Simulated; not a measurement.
# Heat capacity of Si from its phonons

Si in the cubic space group Fd3̄m, with a = 5.402 Å. The phonons behind the curve were computed with LDA from force constants that density-functional perturbation theory gave on 4 × 4 × 4 wavevectors (a plane-wave cutoff of 420 eV and 12 × 12 × 12 k-points), at the computed lattice constants.

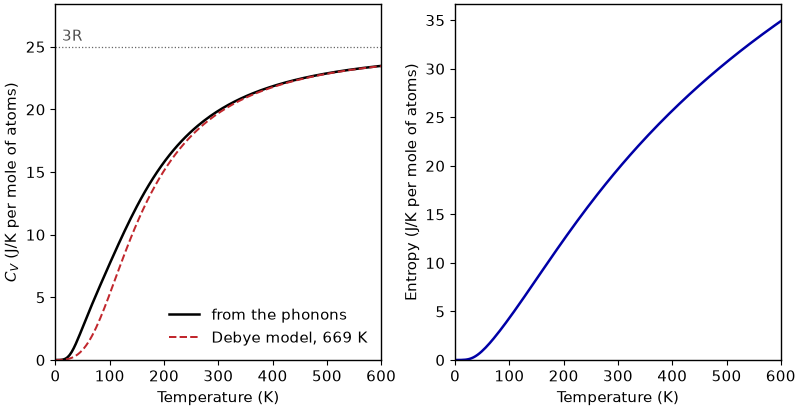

At 300 K the heat capacity is 19.9 J/K per mole of atoms, 80 % of the classical 3R = 24.9. Half of 3R is reached at 153 K and 90 % at 451 K. The highest phonon frequency is 513 cm⁻¹, which corresponds to 738 K: far below that temperature the stiffest modes are hardly excited. The dashed line is a Debye model with 669 K, taken from the second moment of the spectrum. It departs most near 79 K, where it is 2.6 J/K lower than the sum over the computed modes. The vibrational entropy at 300 K is 19.6 J/K per mole of atoms. All of this is harmonic, at constant volume.

The crystal structure behind this run, an ordinary form of Si, was measured under non-ambient conditions.

Run time: 70 s on 4 threads of AMD EPYC 7R43 (Zen 3), shared host (DFPT phonons, LDA, Si, 2 atoms, k-mesh 12×12×12, cutoff 420 eV, q-mesh 4×4×4).
